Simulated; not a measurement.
# C3H5Si (charge +1): geometry relaxation

C3H5Si, charge +1, computed with RKS PBE-D4/def2-SVP.

Figures and captions count atoms from 1; the log counts them from 0 in places.

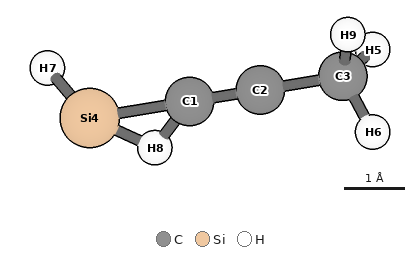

Fig. 1: The structure as given in the input (ball-and-stick view, seen at a tilt; atoms are numbered from 1 in the order of the input).

The input
```yaml
crystal:
  periodic: [false, false, false]
  atoms:
    - {symbol: C, position_ang: [-0.294893, -0.584235, -0.245532]}
    - {symbol: C, position_ang: [0.227683, 0.437787, 0.173492]}
    - {symbol: C, position_ang: [0.832782, 1.630228, 0.669306]}
    - {symbol: Si, position_ang: [-1.027730, -2.025555, -0.842252]}
    - {symbol: H, position_ang: [0.700746, 2.453916, -0.037538]}
    - {symbol: H, position_ang: [1.896967, 1.469945, 0.863827]}
    - {symbol: H, position_ang: [-2.168446, -1.947870, -1.766798]}
    - {symbol: H, position_ang: [-0.010051, -1.389563, -0.873156]}
    - {symbol: H, position_ang: [0.350071, 1.906972, 1.614814]}
basis:
  gaussian: {orbitals: def2-SVP}
total_charge: 1
hamiltonian: {xc: pbe, dispersion: d4}
relax: {f_tol: 0.03, max_steps: 250}
```

Run as:
```bash
dft run in.yaml --threads 2 --pin off --events-out ev --progress --plain --max-ram 4352MiB
```

What the program printed
```
Functional definition: PBE
  name "PBE"
  cite "Perdew, Burke & Ernzerhof, Phys. Rev. Lett. 77, 3865 (1996) doi:10.1103/PhysRevLett.77.3865"
  parent pbe
  parameter kappa = 0.804
  parameter beta = 0.06672455060314922
  exchange = pbe_x(kappa = kappa, mu = beta*pi^2/3)
  correlation = pbe_c(beta = beta)
960 factors; their error is unknown
mean field evaluation 1: about -11011.4539 eV, gradient 9.4e1 eV
mean field evaluation 2: about -10737.7266 eV, gradient 2.4e2 eV
mean field evaluation 4: about -11029.2733 eV, gradient 5.7e1 eV
mean field evaluation 8: about -11041.2021 eV, gradient 3.1e0 eV
mean field evaluation 16: about -11041.1969 eV, gradient 2.6e-3 eV
mean field -11041.19686770 eV, -405.7565008961 hartree, gradient 4.9e-5 eV, S^2 0.000000; 1 other end points of the search recorded, 0 dependent functions left out
the calculation of the forces begins
reference -11041.19690140 eV, -405.7565021343 hartree; 18, 18 occupied and 67, 67 virtual orbitals, 960 factors
relax step   1: F+E_penalty+E_count = -11041.33472216 eV  Δ(F+E_penalty+E_count) = +0.000e0 eV  max|allowed force component| = 1.238e1 eV/Å  Δτ_max = 0.0000 Å  (50 SCF iters, accepted)
these checks for a lower state are left out or cut short: starts, cluster_reference, orbital_swaps, neighbouring_geometries, increment
960 factors; their error is unknown
mean field evaluation 32: about -11043.3830 eV, gradient 3.9e-5 eV
mean field -11043.38298643 eV, -405.8368392775 hartree, gradient 1.3e-5 eV, S^2 0.000000; 0 other end points of the search recorded, 0 dependent functions left out
[... from here on the field's lines of each further geometry are left out, up to the last ...]
relax step   2: F+E_penalty+E_count = -11043.51889200 eV  Δ(F+E_penalty+E_count) = -2.184e0 eV  max|allowed force component| = 6.849e0 eV/Å  Δτ_max = 0.1945 Å  (36 SCF iters, accepted)
relax step   3: F+E_penalty+E_count = -11044.55701297 eV  Δ(F+E_penalty+E_count) = -1.038e0 eV  max|allowed force component| = 2.151e0 eV/Å  Δτ_max = 0.1940 Å  (37 SCF iters, accepted)
relax step   4: F+E_penalty+E_count = -11044.79648631 eV  Δ(F+E_penalty+E_count) = -2.395e-1 eV  max|allowed force component| = 1.006e0 eV/Å  Δτ_max = 0.1584 Å  (31 SCF iters, accepted)
relax step   5: F+E_penalty+E_count = -11044.95632209 eV  Δ(F+E_penalty+E_count) = -1.598e-1 eV  max|allowed force component| = 1.120e0 eV/Å  Δτ_max = 0.1041 Å  (31 SCF iters, accepted)
relax step   6: F+E_penalty+E_count = -11045.15573457 eV  Δ(F+E_penalty+E_count) = -1.994e-1 eV  max|allowed force component| = 1.219e0 eV/Å  Δτ_max = 0.1243 Å  (36 SCF iters, accepted)
relax step   7: F+E_penalty+E_count = -11045.37286760 eV  Δ(F+E_penalty+E_count) = -2.171e-1 eV  max|allowed force component| = 1.427e0 eV/Å  Δτ_max = 0.1934 Å  (35 SCF iters, accepted)
relax step   8: F+E_penalty+E_count = -11045.64373625 eV  Δ(F+E_penalty+E_count) = -2.709e-1 eV  max|allowed force component| = 9.342e-1 eV/Å  Δτ_max = 0.1959 Å  (34 SCF iters, accepted)
relax step   9: F+E_penalty+E_count = -11045.81347077 eV  Δ(F+E_penalty+E_count) = -1.697e-1 eV  max|allowed force component| = 8.455e-1 eV/Å  Δτ_max = 0.1995 Å  (35 SCF iters, accepted)
relax step  10: F+E_penalty+E_count = -11045.84814786 eV  Δ(F+E_penalty+E_count) = -3.468e-2 eV  max|allowed force component| = 1.954e0 eV/Å  Δτ_max = 0.1940 Å  (35 SCF iters, accepted)
relax step  11: F+E_penalty+E_count = -11046.02404048 eV  Δ(F+E_penalty+E_count) = -1.759e-1 eV  max|allowed force component| = 5.961e-1 eV/Å  Δτ_max = 0.2000 Å  (30 SCF iters, accepted)
relax step  12: F+E_penalty+E_count = -11046.14272253 eV  Δ(F+E_penalty+E_count) = -1.187e-1 eV  max|allowed force component| = 4.886e-1 eV/Å  Δτ_max = 0.1951 Å  (31 SCF iters, accepted)
relax step  13: F+E_penalty+E_count = -11046.25386822 eV  Δ(F+E_penalty+E_count) = -1.111e-1 eV  max|allowed force component| = 5.142e-1 eV/Å  Δτ_max = 0.1968 Å  (30 SCF iters, accepted)
relax step  14: F+E_penalty+E_count = -11046.37420729 eV  Δ(F+E_penalty+E_count) = -1.203e-1 eV  max|allowed force component| = 7.454e-1 eV/Å  Δτ_max = 0.1960 Å  (30 SCF iters, accepted)
relax step  15: F+E_penalty+E_count = -11046.50599887 eV  Δ(F+E_penalty+E_count) = -1.318e-1 eV  max|allowed force component| = 8.192e-1 eV/Å  Δτ_max = 0.1960 Å  (30 SCF iters, accepted)
relax step  16: F+E_penalty+E_count = -11046.65738434 eV  Δ(F+E_penalty+E_count) = -1.514e-1 eV  max|allowed force component| = 7.188e-1 eV/Å  Δτ_max = 0.2000 Å  (30 SCF iters, accepted)
relax step  17: F+E_penalty+E_count = -11046.78515170 eV  Δ(F+E_penalty+E_count) = -1.278e-1 eV  max|allowed force component| = 6.099e-1 eV/Å  Δτ_max = 0.1959 Å  (29 SCF iters, accepted)
relax step  18: F+E_penalty+E_count = -11046.89731520 eV  Δ(F+E_penalty+E_count) = -1.122e-1 eV  max|allowed force component| = 4.325e-1 eV/Å  Δτ_max = 0.1955 Å  (29 SCF iters, accepted)
relax step  19: F+E_penalty+E_count = -11046.99373864 eV  Δ(F+E_penalty+E_count) = -9.642e-2 eV  max|allowed force component| = 6.935e-1 eV/Å  Δτ_max = 0.1955 Å  (29 SCF iters, accepted)
relax step  20: F+E_penalty+E_count = -11047.18280139 eV  Δ(F+E_penalty+E_count) = -1.891e-1 eV  max|allowed force component| = 8.073e-1 eV/Å  Δτ_max = 0.1966 Å  (29 SCF iters, accepted)
relax step  21: F+E_penalty+E_count = -11047.44462743 eV  Δ(F+E_penalty+E_count) = -2.618e-1 eV  max|allowed force component| = 9.231e-1 eV/Å  Δτ_max = 0.1930 Å  (35 SCF iters, accepted)
relax step  22: F+E_penalty+E_count = -11047.51654438 eV  Δ(F+E_penalty+E_count) = -7.192e-2 eV  max|allowed force component| = 1.803e0 eV/Å  Δτ_max = 0.1487 Å  (29 SCF iters, accepted)
relax step  23: F+E_penalty+E_count = -11047.64037282 eV  Δ(F+E_penalty+E_count) = -1.238e-1 eV  max|allowed force component| = 4.331e-1 eV/Å  Δτ_max = 0.1024 Å  (29 SCF iters, accepted)
relax step  24: F+E_penalty+E_count = -11047.62016873 eV  Δ(F+E_penalty+E_count) = +2.020e-2 eV  max|allowed force component| = 5.783e-1 eV/Å  Δτ_max = 0.1677 Å  (28 SCF iters, rejected (line search))
relax step  25: F+E_penalty+E_count = -11047.65709516 eV  Δ(F+E_penalty+E_count) = -1.672e-2 eV  max|allowed force component| = 1.452e-1 eV/Å  Δτ_max = 0.0817 Å  (30 SCF iters, accepted)
relax step  26: F+E_penalty+E_count = -11047.65567468 eV  Δ(F+E_penalty+E_count) = +1.420e-3 eV  max|allowed force component| = 2.679e-1 eV/Å  Δτ_max = 0.0267 Å  (30 SCF iters, rejected (line search))
relax step  27: F+E_penalty+E_count = -11047.65857731 eV  Δ(F+E_penalty+E_count) = -1.482e-3 eV  max|allowed force component| = 4.571e-2 eV/Å  Δτ_max = 0.0133 Å  (31 SCF iters, accepted)
relax step  28: F+E_penalty+E_count = -11047.65884846 eV  Δ(F+E_penalty+E_count) = -2.712e-4 eV  max|allowed force component| = 3.633e-2 eV/Å  Δτ_max = 0.0174 Å  (30 SCF iters, accepted)
relax step  29: F+E_penalty+E_count = -11047.65885812 eV  Δ(F+E_penalty+E_count) = -9.654e-6 eV  max|allowed force component| = 3.367e-2 eV/Å  Δτ_max = 0.0060 Å  (31 SCF iters, accepted)
the calculation of the forces begins
reference -11047.50863484 eV, -405.9884540599 hartree; 18, 18 occupied and 67, 67 virtual orbitals, 960 factors
relax step  30: F+E_penalty+E_count = -11047.65889584 eV  Δ(F+E_penalty+E_count) = -3.772e-5 eV  max|allowed force component| = 5.114e-3 eV/Å  Δτ_max = 0.0031 Å  (23 SCF iters, accepted)
960 factors; their error is unknown
mean field evaluation 256: about -11047.5086 eV, gradient 7.7e-5 eV
```

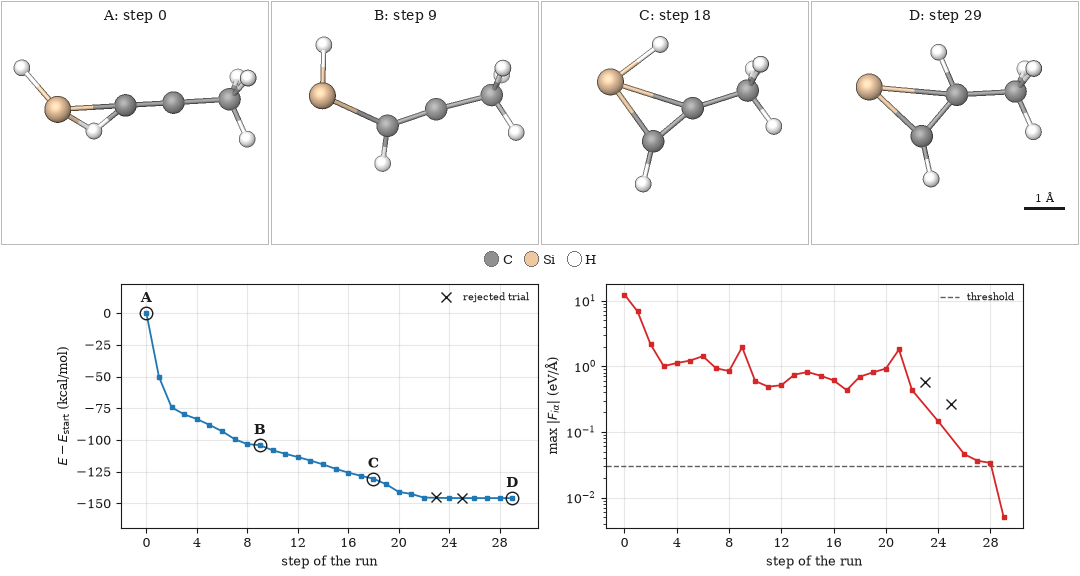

Fig. 2: Frames of the relaxation (ball-and-stick view, seen at a tilt) above the curves, on which the letters mark them (the first geometry is step 0 here and step 1 in the log).

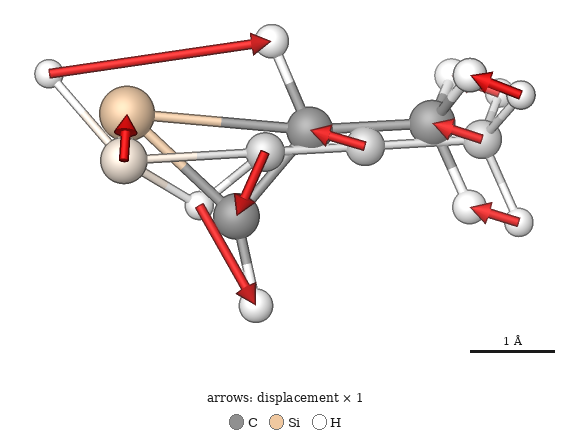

Fig. 3: Start (faint) and end (solid) with the displacements as red arrows, at true length (ball-and-stick view, seen at a tilt). The two geometries are laid on each other by the best rigid fit. Over 29 geometry steps the energy falls by 145.8 kcal/mol. Largest force component: 12 eV/Å at the start, 0.0051 eV/Å at the end. The line search rejected the trial steps at points 23, 25 (counted from 0) and went back. The atom that moves furthest after the best rigid fit is H7 (2.71 Å). By element the largest moves are H 2.71 Å, C 0.85 Å, Si 0.61 Å. Among the contacts that change: C2–H7 3.898 → 1.160 Å, Si4–H8 1.200 → 2.786 Å, C2–Si4 2.945 → 2.219 Å, Si4–H7 1.470 → 1.956 Å. New bonds form: C2–H7 (3.90 → 1.16 Å). Bonds break: Si4–H7 (1.47 → 1.96 Å), Si4–H8 (1.20 → 2.79 Å). Among the angles that change: Si4–C1–H8 43.4° → 145.4°, C2–C1–Si4 179.8° → 87.5°, C1–C2–C3 179.7° → 133.6°. (Atoms are counted from 1 in the order of the input.)

```
mean field -11047.50860000 eV, -405.9884527799 hartree, gradient 1.4e-5 eV, S^2 0.000000; 1 other end points of the search recorded, 0 dependent functions left out
the calculation of the forces begins
reference -11047.50863484 eV, -405.9884540599 hartree; 18, 18 occupied and 67, 67 virtual orbitals, 960 factors
Total energy: -11047.65893067 eV, -405.9939773300 hartree
Atom 0 at     0.371223    -1.145947    -0.569683 Å, force     0.002703    -0.000646     0.002680 eV/Å
Atom 1 at    -0.214845     0.021698    -0.174463 Å, force     0.005114     0.000079    -0.002868 eV/Å
Atom 2 at     0.304203     1.273043     0.434293 Å, force    -0.001149    -0.000351    -0.002655 eV/Å
Atom 3 at    -1.274676    -1.708678    -1.073296 Å, force    -0.001202     0.000654    -0.000033 eV/Å
Atom 4 at     0.061114     2.140460    -0.217845 Å, force     0.000777    -0.000251     0.000480 eV/Å
Atom 5 at     1.396769     1.213334     0.592545 Å, force    -0.001730    -0.000166    -0.000521 eV/Å
Atom 6 at    -1.362234     0.098244    -0.329312 Å, force    -0.003137     0.000559     0.000319 eV/Å
Atom 7 at     1.436427    -1.408287    -0.506310 Å, force    -0.001023     0.000009    -0.000572 eV/Å
Atom 8 at    -0.210851     1.467758     1.400235 Å, force    -0.000353     0.000113     0.003170 eV/Å
Dipole moment:    -0.119197    -0.119293    -0.070062 e Å
```

Trajectory as extended XYZ (Å, eV, eV/Å), 12 of the 30 frames kept, from step=1 to step=30
```
9
Properties=species:S:1:pos:R:3:forces:R:3 step=1 energy=-11041.33472
C    -0.2949   -0.5842   -0.2455   -4.4343   2.4142   1.2712
C     0.2277    0.4378    0.1735    2.0993   3.5678   1.4945
C     0.8328    1.6302    0.6693    0.0583  -0.9470  -0.4575
Si   -1.0277   -2.0256   -0.8423   -9.2579  -8.7428  -0.0953
H     0.7007    2.4539   -0.0375   -0.2083   0.5104  -0.3562
H     1.8970    1.4699    0.8638    0.6347  -0.0065   0.2408
H    -2.1684   -1.9479   -1.7668   -0.9379   0.8819  -0.0219
H    -0.0101   -1.3896   -0.8732   12.3758   2.1173  -2.6487
H     0.3501    1.9070    1.6148   -0.3296   0.2046   0.5732
9
Properties=species:S:1:pos:R:3:forces:R:3 step=4 energy=-11044.79649
C    -0.3983   -0.5385   -0.4131    0.5192  -0.3638  -0.0878
C     0.1490    0.4888    0.0907    0.1338  -0.3543  -0.1352
C     0.7989    1.6274    0.6434   -0.1671   0.2046   0.0822
Si   -1.0628   -2.2089   -0.9366   -0.6894  -0.3858  -0.1915
H     0.6847    2.5194   -0.0141    0.0578  -0.0565   0.0414
H     1.8771    1.4301    0.8476   -0.0176  -0.0294  -0.0350
H    -2.3153   -1.6874   -1.6517    0.0867   0.0043   0.0719
H     0.4420   -1.5452   -0.6422    0.0456   1.0062   0.3084
H     0.3319    1.8659    1.6322    0.0311  -0.0252  -0.0544
9
Properties=species:S:1:pos:R:3:forces:R:3 step=6 energy=-11045.15574
C    -0.3457   -0.5876   -0.4640    1.2003  -0.8719  -0.2058
C     0.1662    0.4473    0.0496    0.0951   0.2866   0.1370
C     0.7653    1.6017    0.6283   -0.0383   0.0457   0.0232
Si   -1.1133   -2.2768   -0.9365   -0.8420  -0.6757  -0.1601
H     0.7100    2.4898   -0.0381   -0.0133  -0.0336  -0.0144
H     1.8329    1.3946    0.8779    0.0050  -0.0199  -0.0091
H    -2.3386   -1.5719   -1.5564    0.0993   0.0526   0.0235
H     0.5651   -1.3778   -0.6027   -0.4852   1.2188   0.1969
H     0.2653    1.8324    1.5981   -0.0210  -0.0026   0.0088
9
Properties=species:S:1:pos:R:3:forces:R:3 step=9 energy=-11045.81347
C    -0.0106   -0.8325   -0.4449    0.8455   0.2191  -0.4075
C     0.2782    0.3120    0.0442   -0.1946  -0.0523   0.1235
C     0.6865    1.5614    0.6158   -0.2148  -0.3441  -0.1793
Si   -1.4341   -2.2570   -0.7024    0.0437   0.1623   0.2008
H     0.6657    2.3913   -0.1210   -0.0221   0.0162   0.0396
H     1.7103    1.4304    1.0393   -0.0150   0.0371   0.0439
H    -2.3649   -1.2625   -1.4173    0.0046   0.0734  -0.0015
H     0.9472   -1.1987   -0.9427   -0.4662  -0.1062   0.1768
H     0.0288    1.8072    1.4851    0.0187  -0.0055   0.0037
9
Properties=species:S:1:pos:R:3:forces:R:3 step=12 energy=-11046.14272
C     0.3098   -0.9262   -0.5947    0.4886  -0.3975  -0.0213
C     0.4355    0.2326   -0.0833   -0.3657  -0.0994  -0.0951
C     0.5463    1.4954    0.5551   -0.0175   0.1370   0.1638
Si   -1.4394   -1.9568   -0.6358    0.0337   0.2956  -0.1822
H     0.4538    2.3557   -0.1400   -0.0433  -0.0184  -0.0321
H     1.5634    1.5285    1.0239   -0.0043  -0.0001  -0.0442
H    -2.3692   -0.8006   -1.0853    0.1538   0.0208   0.2336
H     1.1670   -1.5743   -0.8975   -0.2406   0.0713   0.0623
H    -0.1600    1.5974    1.4137   -0.0046  -0.0094  -0.0848
9
Properties=species:S:1:pos:R:3:forces:R:3 step=14 energy=-11046.37421
C     0.4319   -1.0055   -0.5984    0.0341   0.0256   0.1259
C     0.4137    0.1766   -0.1081   -0.2514  -0.4876  -0.1102
C     0.4699    1.4580    0.5248    0.0610  -0.0179  -0.0049
Si   -1.4009   -1.8361   -0.7833    0.0654   0.7454  -0.1064
H     0.3545    2.3060   -0.1843   -0.0612  -0.0609  -0.0174
H     1.5004    1.5280    0.9717   -0.1456  -0.0171  -0.0903
H    -2.2879   -0.5389   -0.8052    0.3882  -0.2443   0.2344
H     1.2637   -1.6960   -0.8394   -0.0658   0.0903   0.0540
H    -0.2382    1.5595    1.3783   -0.0246  -0.0335  -0.0851
9
Properties=species:S:1:pos:R:3:forces:R:3 step=17 energy=-11046.78515
C     0.5127   -1.1084   -0.5861    0.3303  -0.1025   0.1103
C     0.2704    0.0551   -0.0986   -0.3093  -0.2437  -0.2600
C     0.3561    1.3682    0.4820    0.0485   0.1391   0.1502
Si   -1.3069   -1.5611   -0.9255   -0.2561   0.6099   0.1197
H     0.1396    2.1797   -0.2478   -0.0852  -0.1130  -0.0125
H     1.4203    1.4989    0.8132   -0.1607  -0.0439  -0.0263
H    -1.9557   -0.1883   -0.5028    0.4500  -0.2858   0.0205
H     1.3704   -1.7828   -0.7511   -0.0448   0.0533  -0.0013
H    -0.2999    1.4903    1.3728    0.0273  -0.0135  -0.1005
9
Properties=species:S:1:pos:R:3:forces:R:3 step=19 energy=-11046.99374
C     0.5147   -1.1536   -0.5777    0.6448  -0.3668  -0.0927
C     0.1479   -0.0013   -0.1163   -0.5463   0.4091   0.0515
C     0.2963    1.3256    0.4603    0.2224   0.0313   0.0964
Si   -1.2721   -1.4417   -0.9272   -0.6935  -0.1810  -0.1727
H     0.0485    2.1117   -0.2838   -0.0366  -0.0061  -0.0087
H     1.3570    1.4531    0.7730   -0.0218   0.0007  -0.0469
H    -1.6328   -0.0265   -0.3666    0.4623   0.0225   0.0896
H     1.3957   -1.7884   -0.7555    0.0475   0.1064   0.0857
H    -0.3479    1.4727    1.3500   -0.0789  -0.0162  -0.0023
9
Properties=species:S:1:pos:R:3:forces:R:3 step=22 energy=-11047.51654
C     0.4117   -1.1722   -0.5969   -0.5483   0.0236  -0.0637
C    -0.1378   -0.0085   -0.1610    1.7810   0.3061   0.3438
C     0.2828    1.2922    0.4454   -0.4261  -0.0323   0.4078
Si   -1.3218   -1.5685   -1.0061    0.0403  -0.5948  -0.2479
H     0.0521    2.1197   -0.2687    0.0261  -0.1060   0.1043
H     1.3600    1.2949    0.6800    0.0942  -0.0089   0.0394
H    -1.2390    0.0459   -0.2852   -1.8032   0.5066  -0.0204
H     1.4304   -1.5539   -0.6319    0.3704   0.0575   0.0850
H    -0.3312    1.5020    1.3805    0.4655  -0.1518  -0.6485
9
Properties=species:S:1:pos:R:3:forces:R:3 step=25 energy=-11047.65710
C     0.3772   -1.1464   -0.5821   -0.0569   0.0847   0.0235
C    -0.2065    0.0158   -0.1704   -0.1452   0.0181   0.0220
C     0.3016    1.2723    0.4384   -0.0578   0.0334   0.0521
Si   -1.2808   -1.6967   -1.0621   -0.0065  -0.0365  -0.0126
H     0.0870    2.1314   -0.2376    0.0023  -0.0396   0.0272
H     1.3893    1.2049    0.6223    0.0167   0.0124   0.0099
H    -1.3657    0.0809   -0.3068    0.1197   0.0123   0.0018
H     1.4424   -1.4027   -0.5355    0.0671  -0.0420  -0.0109
H    -0.2375    1.4921    1.3899    0.0608  -0.0427  -0.1131
9
Properties=species:S:1:pos:R:3:forces:R:3 step=27 energy=-11047.65858
C     0.3746   -1.1437   -0.5775   -0.0457   0.0065  -0.0043
C    -0.2135    0.0186   -0.1713   -0.0218   0.0284   0.0170
C     0.3026    1.2720    0.4372   -0.0186  -0.0061   0.0060
Si   -1.2780   -1.7055   -1.0661    0.0264  -0.0085   0.0015
H     0.0806    2.1337   -0.2309   -0.0021  -0.0070   0.0064
H     1.3919    1.2039    0.6123    0.0079   0.0084   0.0047
H    -1.3651    0.0890   -0.3144    0.0257   0.0037  -0.0013
H     1.4413   -1.4002   -0.5253    0.0135  -0.0142  -0.0035
H    -0.2273    1.4838    1.3921    0.0147  -0.0111  -0.0264
9
Properties=species:S:1:pos:R:3:forces:R:3 step=30 energy=-11047.65890
C     0.3712   -1.1459   -0.5697    0.0027  -0.0006   0.0027
C    -0.2148    0.0217   -0.1745    0.0051   0.0001  -0.0029
C     0.3042    1.2730    0.4343   -0.0011  -0.0004  -0.0027
Si   -1.2747   -1.7087   -1.0733   -0.0012   0.0007   0.0000
H     0.0611    2.1405   -0.2178    0.0008  -0.0003   0.0005
H     1.3968    1.2133    0.5925   -0.0017  -0.0002  -0.0005
H    -1.3622    0.0982   -0.3293   -0.0031   0.0006   0.0003
H     1.4364   -1.4083   -0.5063   -0.0010   0.0000  -0.0006
H    -0.2109    1.4678    1.4002   -0.0004   0.0001   0.0032
```

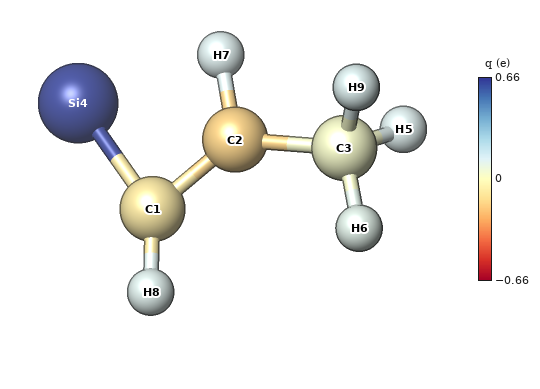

Fig. 4: Mulliken charges, as the colour of each atom (ball-and-stick view, seen at a tilt; atoms are numbered from 1 in the order of the input). By element: C −0.16 to +0.03, Si +0.63 and H +0.11 to +0.12 e.

Key numbers

| quantity | value |
| --- | --- |
| outcome | converged |
| total energy | −11047.6589 eV |
| mean-field energy | −11047.5086 eV |
| dispersion energy | −0.1503 eV |
| SCF solution under orbital rotations | stable |
| largest force (length of the vector) at the end | 0.006 eV/Å |
| hardware | 2 threads of Arm Neoverse V2, 23 GiB of memory available, shared host |
| wall time | 34 s (CPU time 64 s) |
| peak memory | 0.11 GiB |
